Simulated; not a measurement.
## (CH2)6 chain with thiolate ends, between Au (111) faces with pyramids

Aim: how well does this molecule conduct, and through which levels?

The experiment to be reproduced. Published conductances of hexanedithiol on gold spread over two decades, from 2 × 10⁻⁵ to 2 × 10⁻³ G0 (as collected in arXiv:0802.0629).

Method: DFT PBE, plane waves, PAW; relaxation of a junction, electrodes held but for their tips, in the first sound run; inputs show where later runs differ.

## Step 1: Set-up

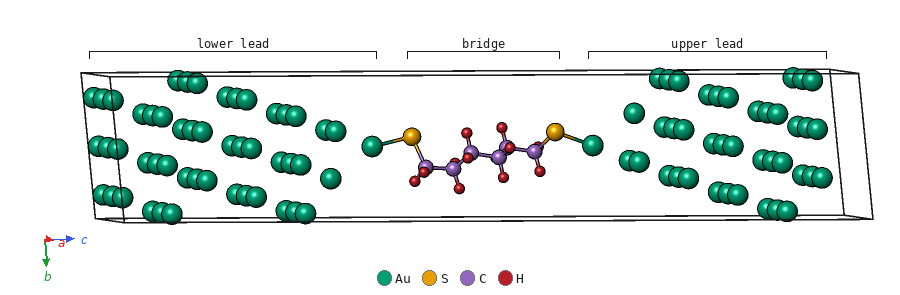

The cell as given, from the side, with the c axis across the page (gold teal, sulfur orange, carbon purple, hydrogen red).

The cell holds 109 atoms: 89 Au, 2 S, 6 C and 12 H. Its edges and angles: a = 8.825 Å, b = 8.825 Å, c = 40.389 Å, α = 90.0°, β = 90.0°, γ = 60.0°. Electrodes: Au (111) 3x3 face with a four-atom pyramid; the apex atoms were set 11.904 Å apart; the free molecule is SCCCCCCS. Regions: lower lead, 49 atoms (49 Au); bridge, 20 atoms (2 S, 6 C and 12 H); upper lead, 40 atoms (40 Au). The structure is stacked along c, and the current runs across the ab planes.

## Step 2: Relaxing the junction

The bridge and the electrodes' tips relax, while 81 atoms stay at the lead's spacing, so that the ends still repeat as a lead.

Input file input.yaml:

```yaml
crystal:
  lattice:
    - [8.8246926292, 0.0, 0.0]
    - [4.4123463146, 7.6424079975, 0.0]
    - [0.0, 0.0, 40.3891374174]
  atoms:
    - { symbol: Au, position: [0.5, 0.5, 0.0] }
    - { symbol: Au, position: [0.5, 0.833333333, 0.0] }
    - { symbol: Au, position: [0.5, 0.166666667, 0.0] }
    - { symbol: Au, position: [0.833333333, 0.5, 0.0] }
    - { symbol: Au, position: [0.833333333, 0.833333333, 0.0] }
    - { symbol: Au, position: [0.833333333, 0.166666667, 0.0] }
    - { symbol: Au, position: [0.166666667, 0.5, 0.0] }
    - { symbol: Au, position: [0.166666667, 0.833333333, 0.0] }
    - { symbol: Au, position: [0.166666667, 0.166666667, 0.0] }
    - { symbol: Au, position: [0.611111111, 0.611111111, 0.059465918] }
    - { symbol: Au, position: [0.611111111, 0.944444444, 0.059465918] }
    - { symbol: Au, position: [0.611111111, 0.277777778, 0.059465918] }
    - { symbol: Au, position: [0.944444444, 0.611111111, 0.059465918] }
    - { symbol: Au, position: [0.944444444, 0.944444444, 0.059465918] }
    - { symbol: Au, position: [0.944444444, 0.277777778, 0.059465918] }
    - { symbol: Au, position: [0.277777778, 0.611111111, 0.059465918] }
    - { symbol: Au, position: [0.277777778, 0.944444444, 0.059465918] }
    - { symbol: Au, position: [0.277777778, 0.277777778, 0.059465918] }
    - { symbol: Au, position: [0.722222222, 0.722222222, 0.118931835] }
    - { symbol: Au, position: [0.722222222, 0.055555556, 0.118931835] }
    - { symbol: Au, position: [0.722222222, 0.388888889, 0.118931835] }
    - { symbol: Au, position: [0.055555556, 0.722222222, 0.118931835] }
    - { symbol: Au, position: [0.055555556, 0.055555556, 0.118931835] }
    - { symbol: Au, position: [0.055555556, 0.388888889, 0.118931835] }
    - { symbol: Au, position: [0.388888889, 0.722222222, 0.118931835] }
    - { symbol: Au, position: [0.388888889, 0.055555556, 0.118931835] }
    - { symbol: Au, position: [0.388888889, 0.388888889, 0.118931835] }
    - { symbol: Au, position: [0.833333333, 0.833333333, 0.178397753] }
    - { symbol: Au, position: [0.833333333, 0.166666667, 0.178397753] }
    - { symbol: Au, position: [0.833333333, 0.5, 0.178397753] }
[... 73 atom lines left out ...]
    - { symbol: Au, position: [0.055555556, 0.722222222, 0.940534082] }
    - { symbol: Au, position: [0.055555556, 0.055555556, 0.940534082] }
    - { symbol: Au, position: [0.055555556, 0.388888889, 0.940534082] }
    - { symbol: Au, position: [0.388888889, 0.722222222, 0.940534082] }
    - { symbol: Au, position: [0.388888889, 0.055555556, 0.940534082] }
    - { symbol: Au, position: [0.388888889, 0.388888889, 0.940534082] }
kpoints:
  mp_grid: { grid: [2, 2, 1] }
scf:
  occupations: { method: fermi_dirac, width: 0.1 }
hamiltonian:
  xc: pbe
relax:
  constraints:
    - { sites: [0, 1, 2, 3, 4, 5, 6, 7, 8, 9, 10, 11, 12, 13, 14, 15, 16, 17, 18, 19, 20, 21, 22, 23, 24, 25, 26, 27, 28, 29, 30, 31, 32, 33, 34, 35, 36, 37, 38, 39, 40, 41, 42, 43, 44, 73, 74, 75, 76, 77, 78, 79, 80, 81, 82, 83, 84, 85, 86, 87, 88, 89, 90, 91, 92, 93, 94, 95, 96, 97, 98, 99, 100, 101, 102, 103, 104, 105, 106, 107, 108] }
  f_tol: 0.05
  max_steps: 35
```

Command:

```
$ dft run input.yaml --threads 16 --pin off --max-ram 61440MiB --backend cuda --events-out ev --progress --plain --runs-dir out
```

Numbers of over 12 decimals in the logs are rounded to 6 here.

The program printed:

```text
Engine: dft, aarch64-unknown-linux-gnu
Pseudopotentials: kind: paw
Pseudopotential: Au, paw, valence charge 19, recommended cutoff 420 eV (normal), Au.paw
Pseudopotential: S, paw, valence charge 6, recommended cutoff 420 eV (normal), S.paw
Pseudopotential: C, paw, valence charge 4, recommended cutoff 420 eV (normal), C.paw
Pseudopotential: H, paw, valence charge 1, recommended cutoff 420 eV (normal), H.paw
Functional definition: PBE
  parameter kappa = 0.804
  parameter beta = 0.066725
  exchange = pbe_x(kappa = kappa, mu = beta*pi^2/3)
  correlation = pbe_c(beta = beta)
[...]
Crystal: 109 atoms, lattice volume = 2723.920 Å³
Basis set: ecut = 420 eV, 53145 PW (Γ), exchange–correlation on 120×120×540 points (8 copies of the dense FFT grid, shifted against one another)
Bands: 1044, of which v1, the nominal top of the filled ones, is band 870 counted from 1 (869 counted from 0)
Symmetry: 1 space group operations
Space group: P1 (ITA 1), of the structure as read, at distance tolerance 1.4e-4 Å
k-points: 4
Non-local potential: Au, projectors of the file, l = 0: 3, l = 1: 2, l = 2: 2, l = 3: 1
Non-local potential: S, projectors of the file, l = 0: 2, l = 1: 2, l = 2: 2
Non-local potential: C, projectors of the file, l = 0: 2, l = 1: 2, l = 2: 1
Non-local potential: H, projectors of the file, l = 0: 2, l = 1: 1
PAW form: soft (Blöchl's): semilocal exchange-correlation on the pseudo side does not see the compensation charge
PAW one-centre angular grid: Au, 590 points (default); XC on 64 Gauss nodes
PAW one-centre angular grid: S, 110 points (default); XC on 64 Gauss nodes
PAW one-centre angular grid: C, 110 points (default); XC on 64 Gauss nodes
PAW one-centre angular grid: H, 110 points (default); XC on 64 Gauss nodes
Initial density: superposition of atomic densities (neutral atoms: chi_scale 0, normalization atom), corrected by the library's trained network
Initial wavefunctions: pseudopotential atomic-orbital guess
[...]
Functional: x = pbe(κ = 0.804, μ = 0.219515), c = pbe(β = 0.066725)
SCF iter   1: F=—  HF=-1173781.692991 eV  |F-HF|=—  |Δ(HF+E_count)|=         —  Δρ=4.49e-3  dr2=3.43e1  ethr=1.77e-3  ⟨swp⟩=6.0  Hψ=15678  notcnv=0  defer=269
preconditioner: auto → LDOS  [metal: Δε(μ)=0.033 eV  Ē_g=8.972 eV  σ=0.100 eV  W_gap=0.08  n_scr=776 (ndim 8)  ℏωp=22.8 eV  f_vac=0.338  D(μ)=48.41/eV (n_scr^D=292)  β→1.0]
SCF iter   2: F=—  HF=-1173781.435195 eV  |F-HF|=—  |Δ(HF+E_count)|=   2.58e-1  Δρ=9.28e-3  dr2=2.66e1  ethr=1.77e-3  ⟨swp⟩=1.0  Hψ=4804  notcnv=0  defer=433
[...]
SCF iter   9: F=-1173780.966723 eV  HF=-1173780.966727 eV  |F-HF|=4.74e-6  |Δ(HF+E_count)|=   1.17e-5  Δρ=7.81e-6  dr2=6.02e-6  ethr=3.59e-9  ⟨swp⟩=3.0  Hψ=13691  notcnv=0
SCF 1 converged in 9 iterations: F = -1173780.966723 eV  dr2 = 6.02e-6
  greatest PAW one-centre occupation: 1.000 electrons in one spin orbital (limit 2), on the Au atom at site 78 (counted from 0), in its partial waves of l = 0
relax step   1: F+E_penalty+E_count = -1173780.96672267 eV  Δ(F+E_penalty+E_count) = +0.000e0 eV  max|allowed force component| = 7.241e-1 eV/Å  Δτ_max = 0.0000 Å  (9 SCF iters, dr2 threshold 6.25e-5 eV, accepted)
[...]
iter 1 solved again at ethr=7.08e-5 eV; its pass at ethr=3.10e-3 eV (dr2=1.23e0 eV) is discarded
SCF iter   1: F=—  HF=-1173781.706151 eV  |F-HF|=—  |Δ(HF+E_count)|=         —  Δρ=4.94e-3  dr2=8.66e-1  ethr=7.08e-5  ⟨swp⟩=2.0  Hψ=15825  notcnv=0  defer=473
preconditioner: auto → LDOS  [metal: Δε(μ)=0.003 eV  Ē_g=9.214 eV  σ=0.100 eV  W_gap=0.01  n_scr=776 (ndim 8)  ℏωp=22.8 eV  f_vac=0.342  D(μ)=44.35/eV (n_scr^D=256)  β→1.0]
SCF iter   2: F=—  HF=-1173781.700633 eV  |F-HF|=—  |Δ(HF+E_count)|=   5.52e-3  Δρ=2.80e-3  dr2=4.09e-1  ethr=4.98e-5  ⟨swp⟩=2.2  Hψ=6988  notcnv=0  defer=473
[...]
SCF iter   6: F=-1173781.613202 eV  HF=-1173781.613211 eV  |F-HF|=8.75e-6  |Δ(HF+E_count)|=   2.28e-5  Δρ=2.09e-5  dr2=1.57e-5  ethr=1.88e-9  ⟨swp⟩=3.0  Hψ=15432  notcnv=0
SCF 2 converged in 6 iterations: F = -1173781.613202 eV  dr2 = 1.57e-5
relax step   2: F+E_penalty+E_count = -1173781.61320177 eV  Δ(F+E_penalty+E_count) = -6.465e-1 eV  max|allowed force component| = 3.594e-1 eV/Å  Δτ_max = 0.1950 Å  (6 SCF iters, dr2 threshold 3.28e-5 eV, accepted)
[...]
SCF 3 converged in 6 iterations: F = -1173781.721057 eV  dr2 = 3.91e-6
relax step   3: F+E_penalty+E_count = -1173781.72105664 eV  Δ(F+E_penalty+E_count) = -1.079e-1 eV  max|allowed force component| = 1.366e-1 eV/Å  Δτ_max = 0.1222 Å  (6 SCF iters, dr2 threshold 8.07e-6 eV, accepted)
[...]
relax step   4: F+E_penalty+E_count = -1173781.66832201 eV  Δ(F+E_penalty+E_count) = +5.273e-2 eV  max|allowed force component| = 1.170e0 eV/Å  Δτ_max = 0.1099 Å  (6 SCF iters, dr2 threshold 2.69e-6 eV, rejected (line search))
[...]
relax step   5: F+E_penalty+E_count = -1173781.73688579 eV  Δ(F+E_penalty+E_count) = -1.583e-2 eV  max|allowed force component| = 6.786e-2 eV/Å  Δτ_max = 0.0533 Å  (7 SCF iters, accepted)
[...]
relax step   6: F+E_penalty+E_count = -1173781.74268911 eV  Δ(F+E_penalty+E_count) = -5.803e-3 eV  max|allowed force component| = 7.761e-3 eV/Å  Δτ_max = 0.0698 Å  (7 SCF iters, accepted)
[...]
SCF 7 converged in 7 iterations: F = -1173781.744414 eV  dr2 = 4.21e-8
relax step   7: F+E_penalty+E_count = -1173781.74441394 eV  Δ(F+E_penalty+E_count) = -1.725e-3 eV  max|allowed force component| = 1.752e-2 eV/Å  Δτ_max = 0.0568 Å  (7 SCF iters, accepted)
SCF converged after 7 iterations
[...]
- { symbol: Au, position: [0.505962, 0.490045, 0.346699] }
    - { symbol: S, position: [0.503954, 0.449024, 0.402615] }
    - { symbol: C, position: [0.440597, 0.658453, 0.423490] }
    - { symbol: C, position: [0.405223, 0.652187, 0.460576] }
    - { symbol: C, position: [0.567515, 0.538092, 0.481823] }
    - { symbol: C, position: [0.541379, 0.574927, 0.519268] }
    - { symbol: C, position: [0.420301, 0.521243, 0.536401] }
    - { symbol: C, position: [0.385545, 0.570981, 0.573206] }
    - { symbol: S, position: [0.583924, 0.440172, 0.598378] }
    - { symbol: H, position: [0.545945, 0.688910, 0.419932] }
    - { symbol: H, position: [0.322354, 0.760731, 0.411341] }
    - { symbol: H, position: [0.344156, 0.788510, 0.469491] }
    - { symbol: H, position: [0.306083, 0.612339, 0.463611] }
    - { symbol: H, position: [0.673658, 0.560908, 0.473653] }
    - { symbol: H, position: [0.614433, 0.398597, 0.477047] }
    - { symbol: H, position: [0.490177, 0.715937, 0.523461] }
    - { symbol: H, position: [0.670200, 0.507124, 0.531450] }
    - { symbol: H, position: [0.291523, 0.584679, 0.524095] }
    - { symbol: H, position: [0.473793, 0.379208, 0.533719] }
    - { symbol: H, position: [0.342611, 0.710129, 0.576719] }
    - { symbol: H, position: [0.282565, 0.547224, 0.582530] }
    - { symbol: Au, position: [0.515174, 0.493454, 0.653343] }
    - { symbol: Au, position: [0.608711, 0.615153, 0.707075] }
    - { symbol: Au, position: [0.284591, 0.607192, 0.706591] }
    - { symbol: Au, position: [0.608991, 0.276235, 0.707306] }
    - { symbol: Au, position: [0.388889, 0.388889, 0.762136329] }
    - { symbol: Au, position: [0.388889, 0.722222222, 0.762136329] }
    - { symbol: Au, position: [0.388889, 0.055556, 0.762136329] }
    - { symbol: Au, position: [0.722222, 0.388889, 0.762136329] }
    - { symbol: Au, position: [0.722222, 0.722222222, 0.762136329] }
    - { symbol: Au, position: [0.722222222, 0.055556, 0.762136329] }
    - { symbol: Au, position: [0.055556, 0.388889, 0.762136329] }
    - { symbol: Au, position: [0.055556, 0.722222222, 0.762136329] }
    - { symbol: Au, position: [0.055555556, 0.055556, 0.762136329] }
    - { symbol: Au, position: [0.500000, 0.500000, 0.821602247] }
    - { symbol: Au, position: [0.500000, 0.833333, 0.821602247] }
    - { symbol: Au, position: [0.500000, 0.166667, 0.821602247] }
    - { symbol: Au, position: [0.833333, 0.500000, 0.821602247] }
    - { symbol: Au, position: [0.833333333, 0.833333, 0.821602247] }
    - { symbol: Au, position: [0.833333, 0.166667, 0.821602247] }
    - { symbol: Au, position: [0.166667, 0.500000, 0.821602247] }
    - { symbol: Au, position: [0.166667, 0.833333, 0.821602247] }
    - { symbol: Au, position: [0.166667, 0.166667, 0.821602247] }
    - { symbol: Au, position: [0.611111111, 0.611111111, 0.881068] }
    - { symbol: Au, position: [0.611111, 0.944444, 0.881068] }
    - { symbol: Au, position: [0.611111, 0.277777778, 0.881068] }
    - { symbol: Au, position: [0.944444, 0.611111111, 0.881068] }
    - { symbol: Au, position: [0.944444444, 0.944444, 0.881068] }
    - { symbol: Au, position: [0.944444, 0.277777778, 0.881068] }
    - { symbol: Au, position: [0.277778, 0.611111111, 0.881068] }
    - { symbol: Au, position: [0.277778, 0.944444, 0.881068] }
    - { symbol: Au, position: [0.277778, 0.277777778, 0.881068] }
    - { symbol: Au, position: [0.722222, 0.722222222, 0.940534082] }
    - { symbol: Au, position: [0.722222222, 0.055556, 0.940534082] }
    - { symbol: Au, position: [0.722222, 0.388889, 0.940534082] }
    - { symbol: Au, position: [0.055556, 0.722222222, 0.940534082] }
    - { symbol: Au, position: [0.055555556, 0.055556, 0.940534082] }
    - { symbol: Au, position: [0.055556, 0.388889, 0.940534082] }
    - { symbol: Au, position: [0.388889, 0.722222222, 0.940534082] }
    - { symbol: Au, position: [0.388889, 0.055556, 0.940534082] }
    - { symbol: Au, position: [0.388889, 0.388889, 0.940534082] }
```

The job ended after 17 s (1 × NVIDIA GB200 with 16 threads of Arm Neoverse V2, shared host; peak memory 2.1 GiB).

This run has no spin polarisation although its electron count is odd.

Relaxation path:

```
step  energy less that of the first step (eV)  largest force component (eV/Å)
   1                                   0.0000                          0.7241
   2                                  -0.6465                          0.3594
   3                                  -0.7543                          0.1366
   4                                  -0.7016                          1.1696
   5                                  -0.7702                          0.0679
   6                                  -0.7760                          0.0078
   7                                  -0.7777                          0.0175
```

Relaxation step 4 was tried and not accepted.

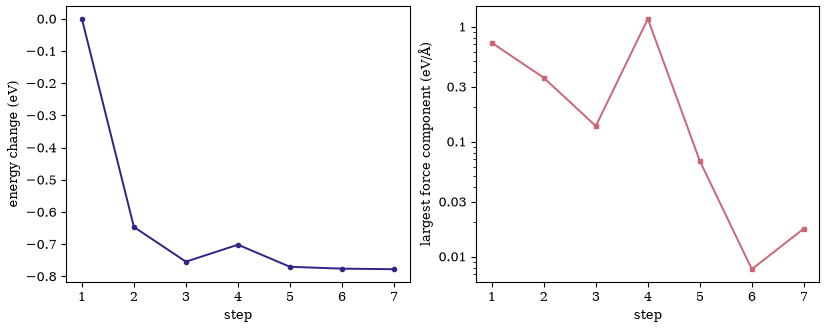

Energy and largest force along the relaxation.

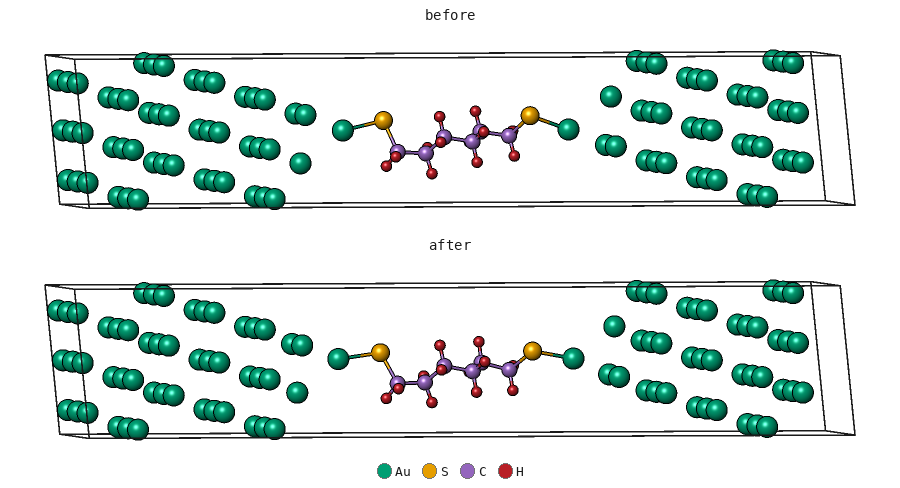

The structure before and after the relaxation, drawn at the same scale.

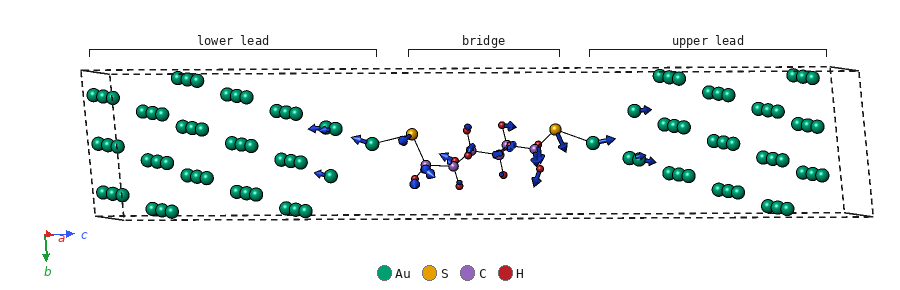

Displacements in the relaxation, exaggerated; the longest in the cell stands for 0.35 Å.

The atoms that moved most (Å):

```
atom      dx      dy      dz  length
 S50   0.267   0.106  -0.207   0.354
 S57  -0.100   0.283   0.149   0.335
 H69  -0.124   0.251   0.053   0.285
Au70   0.105  -0.050   0.241   0.268
 H68  -0.105   0.234  -0.060   0.263
 H59   0.229   0.115  -0.043   0.260
Au49   0.009  -0.076  -0.240   0.252
 H58   0.210   0.091   0.103   0.251
```

This step gave:

* energy at zero smearing: -1173781.0206 eV

The largest force component on a free atom ends at 0.018 eV/Å, under the limit of 0.05. The apex atoms end 12.39 Å apart, and their nearest bridge atoms lie at 2.29 Å (Au–S) and 2.29 Å (Au–S).

[end of part 1 of 3]

[Logs are printed without paths, hosts, clocks, repeated set-up lines and the standing remarks that a program may print on its own settings, such as how far it seeks lower states.]

[Hosts, paths, dates, database ids (printed as entryN), source tags and the programs' standing remarks are cut or masked in the printed files.]
